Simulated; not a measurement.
# ε₂ of BAs: PBEsol, PBE and LDA compared

BAs in the cubic space group F4̄3m, a = 4.777 Å. The same cell was run with PBEsol, PBE and LDA on 12 × 12 × 12 k-points, from independent transitions between the bands. The plot shows ε₂.

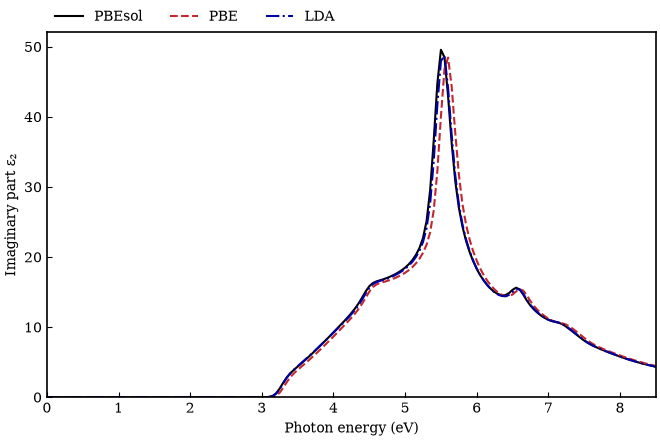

| functional | smallest vertical gap (eV) | ε∞ | one peak of ε₂ (eV) |
| --- | --- | --- | --- |
| PBEsol | 3.24 | 10.30 | 5.5 |
| PBE | 3.28 | 10.10 | 5.6 |
| LDA | 3.25 | 10.24 | 5.5 |

The vertical gaps agree to within 0.04 eV. Small bumps can be left over from the k-mesh. Excitons are missing, so measured absorption is stronger near its onset. Local fields are left out. With PBEsol the smallest gap of all, 1.10 eV on the mesh, is indirect; the weak absorption that sets in there needs phonons and is missing here. All of these functionals as a rule give too small a gap.

Unless a measurement is named, the values are calculated.

Measured cost of the runs behind these results (SCF and optical response, BAs, 2 atoms, k-mesh 8×8×8, cutoff 420 eV, dense mesh 12×12×12), all on 4 threads of Arm Neoverse V2, shared host:

| level | wall time |
| --- | --- |
| PBE | 5.5 s |
| LDA | 6 s |
| PBEsol | 5.5 s |
